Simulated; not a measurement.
## Pt2Te3: single-point calculation (part 1 of 2)

System: Pt2Te3 (60 atoms in the cell).
Method: DFT PBE, scalar-relativistic, plane waves, PAW, no spin polarisation.

The structure derives from an entry of the Crystallography Open Database.

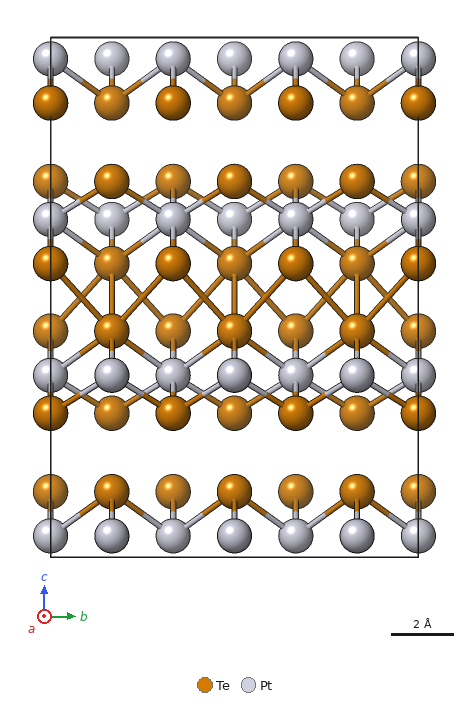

**Figure 1.** The structure as given in the input (ball-and-stick view of the cell of the calculation, along the a axis). An atom can appear more than once, as a periodic image.

### Input file
```yaml
crystal:
  lattice:
    - [0.0, -6.933399, -1.0e-06]
    - [-12.009, 0.0, 0.0]
    - [0.0, 2.311133, -16.963333]
  atoms:
    - { symbol: Te, position: [0.855, 0.666667, 0.565] }
    - { symbol: Te, position: [0.355, 0.833333, 0.565] }
    - { symbol: Te, position: [0.855, 0.333333, 0.565] }
    - { symbol: Te, position: [0.355, 0.5, 0.565] }
    - { symbol: Te, position: [0.855, 0.0, 0.565] }
    - { symbol: Te, position: [0.355, 0.166667, 0.565] }
    - { symbol: Te, position: [0.145, 0.666667, 0.435] }
    - { symbol: Te, position: [0.645, 0.833333, 0.435] }
    - { symbol: Te, position: [0.145, 0.333333, 0.435] }
    - { symbol: Te, position: [0.645, 0.5, 0.435] }
    - { symbol: Te, position: [0.145, 0.0, 0.435] }
    - { symbol: Te, position: [0.645, 0.166667, 0.435] }
    - { symbol: Te, position: [0.958, 0.666667, 0.874] }
    - { symbol: Te, position: [0.458, 0.833333, 0.874] }
    - { symbol: Te, position: [0.958, 0.333333, 0.874] }
    - { symbol: Te, position: [0.458, 0.5, 0.874] }
    - { symbol: Te, position: [0.958, 0.0, 0.874] }
    - { symbol: Te, position: [0.458, 0.166667, 0.874] }
    - { symbol: Te, position: [0.042, 0.666667, 0.126] }
    - { symbol: Te, position: [0.542, 0.833333, 0.126] }
    - { symbol: Te, position: [0.042, 0.333333, 0.126] }
    - { symbol: Te, position: [0.542, 0.5, 0.126] }
    - { symbol: Te, position: [0.042, 0.0, 0.126] }
    - { symbol: Te, position: [0.542, 0.166667, 0.126] }
    - { symbol: Te, position: [0.759, 0.666667, 0.277] }
    - { symbol: Te, position: [0.259, 0.833333, 0.277] }
    - { symbol: Te, position: [0.759, 0.333333, 0.277] }
    - { symbol: Te, position: [0.259, 0.5, 0.277] }
    - { symbol: Te, position: [0.759, 0.0, 0.277] }
    - { symbol: Te, position: [0.259, 0.166667, 0.277] }
    - { symbol: Te, position: [0.241, 0.666667, 0.723] }
    - { symbol: Te, position: [0.741, 0.833333, 0.723] }
    - { symbol: Te, position: [0.241, 0.333333, 0.723] }
    - { symbol: Te, position: [0.741, 0.5, 0.723] }
    - { symbol: Te, position: [0.241, 0.0, 0.723] }
    - { symbol: Te, position: [0.741, 0.166667, 0.723] }
    - { symbol: Pt, position: [0.653, 0.666667, 0.959] }
    - { symbol: Pt, position: [0.153, 0.833333, 0.959] }
    - { symbol: Pt, position: [0.653, 0.333333, 0.959] }
    - { symbol: Pt, position: [0.153, 0.5, 0.959] }
    - { symbol: Pt, position: [0.653, 0.0, 0.959] }
    - { symbol: Pt, position: [0.153, 0.166667, 0.959] }
    - { symbol: Pt, position: [0.347, 0.666667, 0.041] }
    - { symbol: Pt, position: [0.847, 0.833333, 0.041] }
    - { symbol: Pt, position: [0.347, 0.333333, 0.041] }
    - { symbol: Pt, position: [0.847, 0.5, 0.041] }
    - { symbol: Pt, position: [0.347, 0.0, 0.041] }
    - { symbol: Pt, position: [0.847, 0.166667, 0.041] }
    - { symbol: Pt, position: [0.55, 0.666667, 0.65] }
    - { symbol: Pt, position: [0.05, 0.833333, 0.65] }
    - { symbol: Pt, position: [0.55, 0.333333, 0.65] }
    - { symbol: Pt, position: [0.05, 0.5, 0.65] }
    - { symbol: Pt, position: [0.55, 0.0, 0.65] }
    - { symbol: Pt, position: [0.05, 0.166667, 0.65] }
    - { symbol: Pt, position: [0.45, 0.666667, 0.35] }
    - { symbol: Pt, position: [0.95, 0.833333, 0.35] }
    - { symbol: Pt, position: [0.45, 0.333333, 0.35] }
    - { symbol: Pt, position: [0.95, 0.5, 0.35] }
    - { symbol: Pt, position: [0.45, 0.0, 0.35] }
    - { symbol: Pt, position: [0.95, 0.166667, 0.35] }
basis:
  ecutwfc: 420
  fft_grid_basis: typed
kpoints:
  mp_grid: { grid: [2, 1, 1] }
hamiltonian:
  xc: pbe
  pseudopotentials: { kind: paw }
scf:
  occupations: { method: gaussian, width: 0.05 }
output:
  forces: true
  stress: false
  eigenvalues: true
  bader: false
  write_density: true
  volumetric_format: npy
```

Hardware: 8 threads of AMD EPYC (Zen 3), 32 GiB of memory available, shared host.

Launched with:
```bash
dft run input.yaml --threads 8 --pin off --max-ram 16384MiB --backend cpu --events-out ev --progress --plain --runs-dir out
```

### What the program printed
```
Warning: the atoms were moved onto the symmetric positions of the space group found under crystal.symmetry.tolerance 1.0e-5 (fractional; no operation is sought that the atoms, as they stand in a round, miss by more than twice it, and no atom is moved by as much as it), and the run uses the moved positions. Before a round's move an operation carried an atom to 8.01e-6 Å from where it should land, the largest such distance. Atom 0 (counting from 0) moved farthest, by 4.00e-6 Å; the longest move in fractions of the cell, of whichever atom, is 0.03 of the tolerance, in 1 round. To run the atoms as typed, lower crystal.symmetry.tolerance until the operations that they miss are no longer found, or set crystal.symmetry.detect: false (a key that needs symmetry detection or time reversal refuses this as the deck is read). The positions used, in the order of the run's atom list: position: [0.855, 0.6666666666666666, 0.565]; position: [0.355, 0.8333333333333334, 0.565]; position: [0.855, 0.3333333333333333, 0.565]; position: [0.355, 0.5, 0.565]; position: [0.855, 0.0, 0.565]; position: [0.355, 0.16666666666666666, 0.565]; position: [0.145, 0.6666666666666666, 0.435]; position: [0.645, 0.8333333333333334, 0.435]; position: [0.145, 0.3333333333333333, 0.435]; position: [0.645, 0.5, 0.435]; position: [0.145, 0.0, 0.435]; position: [0.645, 0.16666666666666666, 0.435]; position: [0.958, 0.6666666666666666, 0.874]; position: [0.458, 0.8333333333333334, 0.874]; position: [0.958, 0.3333333333333333, 0.874]; position: [0.458, 0.5, 0.874]; position: [0.958, 0.0, 0.874]; position: [0.458, 0.16666666666666666, 0.874]; position: [0.042, 0.6666666666666666, 0.126]; position: [0.542, 0.8333333333333334, 0.126]; position: [0.042, 0.3333333333333333, 0.126]; position: [0.542, 0.5, 0.126]; position: [0.042, 0.0, 0.126]; position: [0.542, 0.16666666666666666, 0.126]; position: [0.759, 0.6666666666666666, 0.277]; position: [0.259, 0.8333333333333334, 0.277]; position: [0.759, 0.3333333333333333, 0.277]; position: [0.259, 0.5, 0.277]; position: [0.759, 0.0, 0.277]; position: [0.259, 0.16666666666666666, 0.277]; position: [0.241, 0.6666666666666666, 0.723]; position: [0.741, 0.8333333333333334, 0.723]; position: [0.241, 0.3333333333333333, 0.723]; position: [0.741, 0.5, 0.723]; position: [0.241, 0.0, 0.723]; position: [0.741, 0.16666666666666666, 0.723]; position: [0.653, 0.6666666666666666, 0.959]; position: [0.153, 0.8333333333333334, 0.959]; position: [0.653, 0.3333333333333333, 0.959]; position: [0.153, 0.5, 0.959]; position: [0.653, 0.0, 0.959]; position: [0.153, 0.16666666666666666, 0.959]; position: [0.347, 0.6666666666666666, 0.041]; position: [0.847, 0.8333333333333334, 0.041]; position: [0.347, 0.3333333333333333, 0.041]; position: [0.847, 0.5, 0.041]; position: [0.347, 0.0, 0.041]; position: [0.847, 0.16666666666666666, 0.041]; position: [0.55, 0.6666666666666666, 0.65]; position: [0.05, 0.8333333333333334, 0.65]; position: [0.55, 0.3333333333333333, 0.65]; position: [0.05, 0.5, 0.65]; position: [0.55, 0.0, 0.65]; position: [0.05, 0.16666666666666666, 0.65]; position: [0.45, 0.6666666666666666, 0.35]; position: [0.95, 0.8333333333333334, 0.35]; position: [0.45, 0.3333333333333333, 0.35]; position: [0.95, 0.5, 0.35]; position: [0.45, 0.0, 0.35]; position: [0.95, 0.16666666666666666, 0.35];
Engine: dft, x86_64-unknown-linux-gnu
Pseudopotentials: kind: paw
Pseudopotential: Te, paw, valence charge 16, recommended cutoff 420 eV (normal), Te.paw
Pseudopotential: Pt, paw, valence charge 18, recommended cutoff 420 eV (normal), Pt.paw
Functional definition: PBE
  parameter kappa = 0.804
  parameter beta = 0.06672455060314922
  exchange = pbe_x(kappa = kappa, mu = beta*pi^2/3)
  correlation = pbe_c(beta = beta)
Crystal: 60 atoms, lattice volume = 1412.421 Å³
Basis set: ecut = 420 eV, 27615 PW (Γ), exchange–correlation on 96×162×240 points (8 copies of the dense FFT grid, shifted against one another)
Bands: 605, of which v1, the nominal top of the filled ones, is band 504 counted from 1 (503 counted from 0)
Symmetry: 24 space group operations
Space group: R-3m (ITA 166), of the structure as read, at distance tolerance 1.1e-4 Å
k-points: 2
Non-local potential: Te, projectors of the file, l = 0: 2, l = 1: 2, l = 2: 2, l = 3: 2
Non-local potential: Pt, projectors of the file, l = 0: 3, l = 1: 2, l = 2: 2, l = 3: 1
PAW form: soft (Blöchl's): semilocal exchange-correlation on the pseudo side does not see the compensation charge
PAW one-centre angular grid: Te, 590 points (default); XC on 64 Gauss nodes
PAW one-centre angular grid: Pt, 590 points (default); XC on 64 Gauss nodes
Initial density: superposition of atomic densities (neutral atoms: chi_scale 0, normalization atom), corrected by the library's trained network
Initial wavefunctions: pseudopotential atomic-orbital guess
Functional: x = pbe(κ = 0.804, μ = 0.2195149727645171), c = pbe(β = 0.06672455060314922)
SCF iter   1: F=—  HF=-551849.078887 eV  |F-HF|=—  |Δ(HF+E_count)|=         —  Δρ=4.11e-3  dr2=7.07e-1  ethr=1.77e-3  ⟨swp⟩=6.0  Hψ=4477  notcnv=0  defer=31
preconditioner: auto → LDOS  [metal: Δε(μ)=0.034 eV  Ē_g=8.693 eV  σ=0.050 eV  W_gap=0.36  n_scr=406 (ndim 8)  ℏωp=21.1 eV  f_vac=0.012  D(μ)=62.35/eV (n_scr^D=542)  β→1.0]
SCF iter   2: F=—  HF=-551849.056410 eV  |F-HF|=—  |Δ(HF+E_count)|=   2.25e-2  Δρ=2.43e-3  dr2=2.18e-1  ethr=7.02e-5  ⟨swp⟩=2.0  Hψ=1844  notcnv=0  defer=178
SCF iter   3: F=—  HF=-551849.039885 eV  |F-HF|=—  |Δ(HF+E_count)|=   1.65e-2  Δρ=1.20e-3  dr2=9.07e-2  ethr=2.16e-5  ⟨swp⟩=2.0  Hψ=1872  notcnv=0  defer=136
automatic band count: iteration 3 solves 584 bands in place of 605: the levels show a gap, and the empty bands left out lie too high to hold charge; the band table lists the bands solved (type scf.n_extra_bands for more)
SCF iter   4: F=—  HF=-551849.030148 eV  |F-HF|=—  |Δ(HF+E_count)|=   9.74e-3  Δρ=3.76e-4  dr2=1.67e-2  ethr=8.99e-6  ⟨swp⟩=2.0  Hψ=1838  notcnv=0  defer=136
SCF iter   5: F=—  HF=-551849.029190 eV  |F-HF|=—  |Δ(HF+E_count)|=   9.58e-4  Δρ=1.50e-4  dr2=8.95e-4  ethr=1.66e-6  ⟨swp⟩=2.0  Hψ=1062  notcnv=0  defer=136
SCF iter   6: F=—  HF=-551849.028910 eV  |F-HF|=—  |Δ(HF+E_count)|=   2.81e-4  Δρ=5.73e-5  dr2=1.09e-4  ethr=8.88e-8  ⟨swp⟩=2.5  Hψ=1629  notcnv=0  defer=136
SCF iter   7: F=—  HF=-551849.028948 eV  |F-HF|=—  |Δ(HF+E_count)|=   3.76e-5  Δρ=2.77e-5  dr2=3.34e-5  ethr=1.08e-8  ⟨swp⟩=2.0  Hψ=1427  notcnv=0  defer=136
SCF iter   8: F=—  HF=-551849.030120 eV  |F-HF|=—  |Δ(HF+E_count)|=   1.17e-3  Δρ=1.53e-5  dr2=1.04e-5  ethr=3.31e-9  ⟨swp⟩=2.0  Hψ=1400  notcnv=0  defer=136
SCF iter   9: F=—  HF=-551849.030118 eV  |F-HF|=—  |Δ(HF+E_count)|=   1.23e-6  Δρ=6.92e-6  dr2=2.27e-6  ethr=1.04e-9  ⟨swp⟩=2.0  Hψ=1327  notcnv=0  defer=136
SCF iter  10: F=—  HF=-551849.030118 eV  |F-HF|=—  |Δ(HF+E_count)|=   1.49e-7  Δρ=2.97e-6  dr2=1.95e-7  ethr=2.25e-10  ⟨swp⟩=2.0  Hψ=1404  notcnv=0  defer=136
SCF iter  11: F=-551849.030118 eV  HF=-551849.030118 eV  |F-HF|=8.38e-9  |Δ(HF+E_count)|=   1.86e-9  Δρ=8.08e-7  dr2=1.58e-8  ethr=9.92e-12  ⟨swp⟩=10.0  Hψ=4978  notcnv=0
SCF 1 converged in 11 iterations: F = -551849.030118 eV  dr2 = 1.58e-8
  greatest PAW one-centre occupation: 1.000 electrons in one spin orbital (limit 2), on the Pt atom at site 59 (counted from 0), in its partial waves of l = 0
```

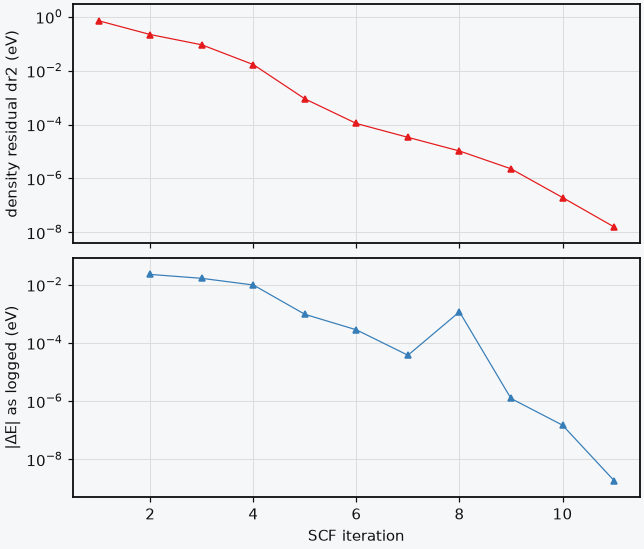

**Figure 2.** Convergence of the self-consistent field: density residual dr2 and size of the energy change against the SCF iteration. The residual falls at every step.

```
SCF converged after 11 iterations
Free energy (F): -551849.030118 eV
Harris-Foulkes:  -551849.030118 eV  (|F-HF|=8.38e-9)
Internal energy: -551848.945537 eV  (E = F + TS)
E sigma→0 (E₀):  -551848.987827 eV
Entropy (-TS):   -0.084582 eV (-1.410 meV/atom)
Fermi energy:    14.215541 eV
--- Per-component energies (eV) ---
  E_band       = -13762.406112
  E_kinetic    = 21861.569774
  E_local      = -93180.214465  (includes V_loc(G=0)·N_el)
  E_nonlocal   = -6383.646069
  E_hartree    = 47812.291693
  E_xc         = -10785.669345
  E_vxc        = -11056.313713  (∫ρ·V_xc dr)
  E_paw        = -394754.473115  (= ΣΔE_a)
  E_vpaw       = -20628.386132  (= ΣTr[D̂ρ^β])
  E_aug_tail   = -0.001258  (compensation charges beyond the density's cutoff)
  E_ewald      = -116418.802752
  E_smearing   = -0.084582  (= −TS)
  E_closure    = -0.000000  (closes the sum)
  Σ components = -551849.030118   (vs F -551849.030118, Δ=0.00e0)
```

Timing: the run behind this (60 atoms in its input) took 39 s (wall time) on 8 threads of AMD EPYC 7R43 (Zen 3). The machine was shared, so the time is rough. The program was a development build.
